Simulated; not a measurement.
# Run report: ZnPt, field-gradient calculation

- system: ZnPt (P4/mmm, 2 atoms in the cell)
- method: DFT, PBEsol, PAW with the program's default frozen-core files, scalar-relativistic, no spin polarisation

The structure derives from an entry of the Crystallography Open Database. It belongs to a series of runs on one base structure; here: equal xx and yy strain of +1 %, PAW files. Figures and captions count atoms from 1; the log counts them from 0 in places.

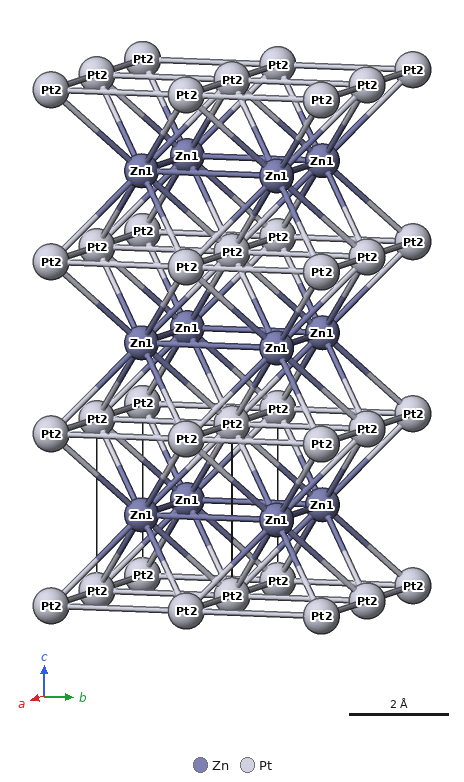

Fig. 1: The structure as given in the input (ball-and-stick view of the cell of the calculation, repeated 2 × 2 × 3, seen slightly off an axis; atoms are numbered from 1 in the order of the input).

## Input
```yaml
crystal:
  lattice:
    - [2.89264, 0.0, 0.0]
    - [0.0, 2.89264, 0.0]
    - [0.0, 0.0, 3.51]
  atoms:
    - { symbol: Zn, position: [0.5, 0.5, 0.5] }
    - { symbol: Pt, position: [0.0, 0.0, 0.0] }
kpoints:
  mp_grid: { grid: [11, 11, 9] }
scf:
  occupations: { method: fermi_dirac, width: 0.05 }
hamiltonian:
  xc: pbesol
  pseudopotentials: { kind: paw }
output:
  forces: true
  stress: true
  eigenvalues: true
  efg: { contact_densities: true }
  write_density: true
  write_potential: true
  elf: true
  volumetric_format: npy
```

Launch command:
```bash
dft run input.yaml --threads 1 --pin off --max-ram 3072MiB --backend cpu --events-out ev --progress --plain --runs-dir out
```

## Output
```
Pt: output.efg is read without spin–orbit coupling, which moves field gradients at and beside such atoms by some per cent and up to a factor of two; PAW files take it under magnetization.noncollinear and magnetization.spin_orbit
Engine: dft, x86_64-unknown-linux-gnu
Pseudopotentials: kind: paw
Pseudopotential: Zn, paw, valence charge 12, recommended cutoff 420 eV (normal), Zn.paw
Pseudopotential: Pt, paw, valence charge 18, recommended cutoff 420 eV (normal), Pt.paw
Functional definition: PBEsol
  exchange = pbesol_x
  correlation = pbesol_c
Crystal: 2 atoms, lattice volume = 29.369 Å³
Basis set: ecut = 420 eV, 575 PW (Γ), exchange–correlation on 40×40×48 points (8 copies of the dense FFT grid, shifted against one another)
Bands: 19, of which v1, the nominal top of the filled ones, is band 15 counted from 1 (14 counted from 0)
Symmetry: 16 space group operations
Space group: P4/mmm (ITA 123), of the structure as read, at distance tolerance 3.1e-5 Å
k-points: 105 of 1089
Non-local potential: Zn, projectors of the file, l = 0: 2, l = 1: 2, l = 2: 3, l = 3: 1
Non-local potential: Pt, projectors of the file, l = 0: 3, l = 1: 2, l = 2: 2, l = 3: 1
PAW form: soft (Blöchl's): semilocal exchange-correlation on the pseudo side does not see the compensation charge
PAW frozen core: Zn, regenerated for the run's functional, and the local potential with it (the file was generated under x = pbe(κ = 0.804, μ = 0.2195149727645171), c = pbe(β = 0.06672455060314922))
PAW frozen core: Pt, regenerated for the run's functional, and the local potential with it (the file was generated under x = pbe(κ = 0.804, μ = 0.2195149727645171), c = pbe(β = 0.06672455060314922))
PAW one-centre angular grid: Zn, 590 points (default); XC on 64 Gauss nodes
PAW one-centre angular grid: Pt, 590 points (default); XC on 64 Gauss nodes
Initial density: superposition of atomic densities (neutral atoms: chi_scale 0, normalization atom), corrected by the library's trained network
Initial wavefunctions: pseudopotential atomic-orbital guess
Functional: x = pbesol(κ = 0.804, μ = 0.12345679012345678), c = pbesol(β = 0.046)
SCF iter   1: F=—  HF=-15665.828586 eV  |F-HF|=—  |Δ(HF+E_count)|=         —  Δρ=9.75e-3  dr2=2.92e-2  ethr=1.77e-3  ⟨swp⟩=5.3  Hψ=8628  notcnv=0
preconditioner: auto → none  [metal: Δε(μ)=0.067 eV  Ē_g=11.443 eV  σ=0.050 eV  W_gap=0.31  n_scr=6 (ndim 8)  ℏωp=32.1 eV  f_vac=0.000  D(μ)=0.62/eV (n_scr^D=2)  sad-step TF]
SCF iter   2: F=—  HF=-15665.825313 eV  |F-HF|=—  |Δ(HF+E_count)|=   3.27e-3  Δρ=5.55e-3  dr2=1.29e-2  ethr=9.73e-5  ⟨swp⟩=1.8  Hψ=2992  notcnv=0
SCF iter   3: F=—  HF=-15665.823270 eV  |F-HF|=—  |Δ(HF+E_count)|=   2.04e-3  Δρ=3.00e-3  dr2=1.58e-3  ethr=4.31e-5  ⟨swp⟩=2.5  Hψ=3295  notcnv=0
SCF iter   4: F=—  HF=-15665.822482 eV  |F-HF|=—  |Δ(HF+E_count)|=   7.87e-4  Δρ=4.98e-4  dr2=3.16e-5  ethr=5.27e-6  ⟨swp⟩=2.0  Hψ=3230  notcnv=0  defer=1
SCF iter   5: F=—  HF=-15665.822462 eV  |F-HF|=—  |Δ(HF+E_count)|=   2.06e-5  Δρ=6.62e-5  dr2=8.24e-7  ethr=1.05e-7  ⟨swp⟩=2.5  Hψ=3666  notcnv=0  defer=3
SCF iter   6: F=-15665.822462 eV  HF=-15665.822462 eV  |F-HF|=7.55e-9  |Δ(HF+E_count)|=   2.35e-8  Δρ=9.28e-6  dr2=1.32e-8  ethr=3.33e-10  ⟨swp⟩=8.7  Hψ=13603  notcnv=0
SCF 1 converged in 6 iterations: F = -15665.822462 eV  dr2 = 1.32e-8
  greatest PAW one-centre occupation: 1.000 electrons in one spin orbital (limit 2), on the Pt atom at site 1 (counted from 0), in its partial waves of l = 0
```

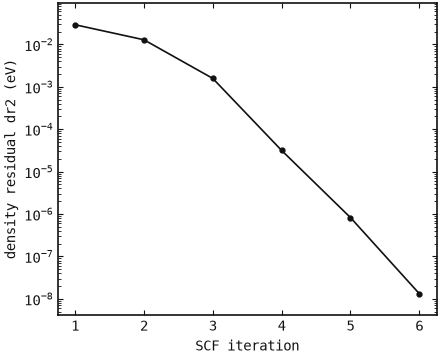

Fig. 2: Convergence of the self-consistent field: density residual dr2 against the SCF iteration. The residual falls at every step.

```
SCF converged after 6 iterations
Free energy (F): -15665.822462 eV
Harris-Foulkes:  -15665.822462 eV  (|F-HF|=7.55e-9)
Internal energy: -15665.817075 eV  (E = F + TS)
E sigma→0 (E₀):  -15665.819768 eV
Entropy (-TS):   -0.005387 eV (-2.694 meV/atom)
Fermi energy:    17.214062 eV
--- Per-component energies (eV) ---
  E_band       = -103.619640
  E_kinetic    = 769.618494
  E_local      = -3045.518825  (includes V_loc(G=0)·N_el)
  E_nonlocal   = 817.019527
  E_hartree    = 1198.307521
  E_xc         = -396.577321
  E_vxc        = -355.664145  (∫ρ·V_xc dr)
  E_paw        = -11106.340584  (= ΣΔE_a)
  E_vpaw       = -685.685567  (= ΣTr[D̂ρ^β])
  E_aug_tail   = -0.000177  (compensation charges beyond the density's cutoff)
  E_ewald      = -3903.410046
  E_core_change = 1.084336  (= ΣΔE_core)
  E_smearing   = -0.005387  (= −TS)
  E_closure    = 0.000000  (closes the sum)
  Σ components = -15665.822462   (vs F -15665.822462, Δ=0.00e0)
--- Forces (eV/Å), atoms counted from 1 ---
  atom   1  Zn     0.00000000     0.00000000     0.00000000
  atom   2  Pt     0.00000000     0.00000000     0.00000000
  max |Σ_I F_I| component: 0.00e0 eV/Å
--- Stress (GPa, compression-positive) ---
       -9.401242       0.000000       0.000000
        0.000000      -9.401242       0.000000
        0.000000       0.000000      -8.665348
  P = ⅓ Tr σ = -9.1559 GPa (-91.559 kbar)
--- PAW observables at the nuclei: V_zz in 10²¹ V/m², potentials from the cell's mean, atoms counted from 1 ---
  atom   1  Zn V_zz =    -2.085897   η = 0.0000   by run symmetry: allowed
            electrostatic potential = -3954.822133 V   contact ρ = 166269.538375 e/Å³
  atom   2  Pt V_zz =   +15.317177   η = 0.0000   by run symmetry: allowed
            electrostatic potential = -16122.209824 V   contact ρ = 12069304.163709 e/Å³
--- Band table (eV; the first three rows and the last of 105) ---
  k-point 0: bands = ["-80.9394", "-35.1249", "-35.0632", "-35.0632", "7.0725", "9.7206", "9.7587", "10.4698", "10.4698", "10.6801", "12.8484", "13.4250", "15.8041", "15.8041", "16.3357", "19.8657", "25.4344", "25.4344", "26.0940"]
  k-point 1: bands = ["-80.9394", "-35.1268", "-35.0631", "-35.0631", "7.2527", "9.7626", "9.7894", "10.4805", "10.4805", "10.6855", "12.8144", "13.3659", "15.6875", "15.6875", "16.3275", "18.9693", "25.7832", "25.7832", "27.2978"]
  k-point 2: bands = ["-80.9393", "-35.1317", "-35.0628", "-35.0628", "7.7793", "9.8699", "9.8706", "10.5088", "10.5088", "10.6992", "12.7249", "13.1284", "15.4090", "15.4090", "16.3067", "17.3724", "26.7556", "26.7556", "29.8442"]
  k-point 104: bands = ["-80.9275", "-35.2025", "-35.2024", "-35.1110", "10.0250", "10.1807", "10.1959", "10.7212", "10.9033", "11.9083", "12.3192", "12.4614", "15.9815", "17.1874", "20.0321", "20.9446", "22.2437", "22.4503", "24.3647"]
```

## File rho_z.tsv
```
# z_ang	rho[e/angstrom^3]
# format = dft-planar-average/11
# lattice	2.892640000	0.000000000	0.000000000
# lattice	0.000000000	2.892640000	0.000000000
# lattice	0.000000000	0.000000000	3.510000000
# sites	2
# site	30	1.446320000	1.446320000	1.755000000
# site	78	0.000000000	0.000000000	0.000000000
0.000000	1.893275e0
0.146250	1.801099e0
0.292500	1.546590e0
0.438750	1.194566e0
0.585000	8.393215e-1
0.731250	5.663742e-1
0.877500	4.137040e-1
1.023750	3.658170e-1
1.170000	4.035423e-1
1.316250	5.795954e-1
1.462500	1.006265e0
1.608750	1.621365e0
1.755000	1.945513e0
1.901250	1.621365e0
2.047500	1.006265e0
2.193750	5.795954e-1
2.340000	4.035423e-1
2.486250	3.658170e-1
2.632500	4.137040e-1
2.778750	5.663742e-1
2.925000	8.393215e-1
3.071250	1.194566e0
3.217500	1.546590e0
3.363750	1.801099e0
```

## File v_z.tsv
```
# z_ang	v_es[eV]	v_tot[eV]
# format = dft-planar-average/11
# xc	pbesol
# density_cutoff_ev	1680
# datasets	Zn=:simpson_from_first_knot:soft:shift=-765113	Pt=:simpson_from_first_knot:soft:shift=-937721
# lattice	2.892640000	0.000000000	0.000000000
# lattice	0.000000000	2.892640000	0.000000000
# lattice	0.000000000	0.000000000	3.510000000
# sites	2
# site	30	1.446320000	1.446320000	1.755000000
# site	78	0.000000000	0.000000000	0.000000000
0.000000	-1.185000e0	-1.660539e1
0.146250	-4.697157e-1	-1.572560e1
0.292500	1.559732e0	-1.320679e1
0.438750	4.606632e0	-9.410638e0
0.585000	8.177531e0	-4.949461e0
0.731250	1.157835e1	-7.035435e-1
0.877500	1.357994e1	1.953610e0
1.023750	1.352414e1	2.213096e0
1.170000	1.224446e1	7.645636e-1
1.316250	1.063237e1	-1.329871e0
1.462500	9.121121e0	-3.352893e0
1.608750	8.063143e0	-4.781276e0
1.755000	7.688133e0	-5.289477e0
1.901250	8.063143e0	-4.781276e0
2.047500	9.121121e0	-3.352893e0
2.193750	1.063237e1	-1.329871e0
2.340000	1.224446e1	7.645636e-1
2.486250	1.352414e1	2.213096e0
2.632500	1.357994e1	1.953610e0
2.778750	1.157835e1	-7.035435e-1
2.925000	8.177531e0	-4.949461e0
3.071250	4.606632e0	-9.410638e0
3.217500	1.559732e0	-1.320679e1
3.363750	-4.697157e-1	-1.572560e1
```

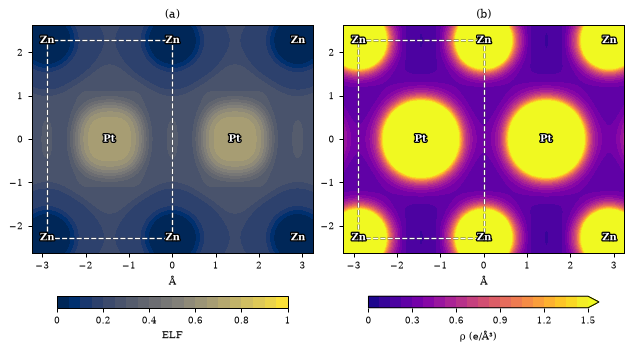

Fig. 3: (a) ELF; (b) valence charge density (pseudo) on the (011) plane of the conventional cell. Atoms in the plane: Zn and Pt. Zn–Pt (2.70 Å): the density is about 0.32 e/Å³ at the midpoint; the ELF is about 0.30 at the midpoint (no shared electron pair). Zn–Zn (2.89 Å): ρ at the midpoint is about 0.14 e/Å³; the ELF is about 0.20 at the midpoint (no localised pair between them). Pt–Pt (2.89 Å): the density is about 0.32 e/Å³ at the midpoint; the ELF is about 0.30 at the midpoint; no shared electron pair. Away from the nuclei the density in this plane falls to 0.14 e/Å³ at its lowest. The strong features right at Pt lie inside the PAW spheres (semicore, d or f shells) and say nothing about bonding. Core electrons are frozen (PAW), so the fields are smoothed inside the atomic spheres.

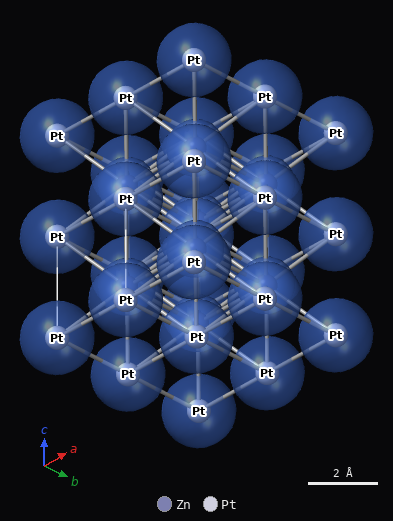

Fig. 4: Isosurface of the valence pseudo-density at 0.6 e/Å³ (blue), seen at an oblique angle. Sticks mark near contacts. The outline is the cell set on symmetry axes. At this value the density breaks into separate islands; it holds about 80 % of the electrons treated as valence (semicore included). It is pinched off along the Zn–Pt (2.70 Å), Zn–Zn (2.89 Å) and Pt–Pt (2.89 Å) contacts. On the grid the lowest density along these lines, outside the cores, is 0.29 e/Å³ (Zn–Pt, 2.70 Å), 0.14 e/Å³ (Zn–Zn, 2.89 Å) and 0.32 e/Å³ (Pt–Pt, 2.89 Å).

## Results in brief

| quantity | value |
| --- | --- |
| outcome | converged |
| space group (tolerance 0.01 Å) | P4/mmm (123) |
| electrons treated | 30 |
| free energy | −15665.8225 eV |
| Fermi energy | 17.214 eV |
| pressure | −9.16 GPa |
| field gradient V_zz (10²¹ V/m²) | Zn −2.09, Pt 15.32 |
| largest force (length of the vector) | under 0.001 eV/Å |
| hardware | 1 thread of Intel Xeon @ 2.50GHz (Skylake/Cascade Lake), 32 GiB of memory available, shared host |
| wall time | 7 s |
| peak memory | 0.45 GiB |

## Remarks

The program warns: the field gradients leave out spin–orbit coupling. Spin–orbit coupling is left out, which matters for Pt. The cell is under a tension of 9.2 GPa at this level, so it is not at its equilibrium volume.
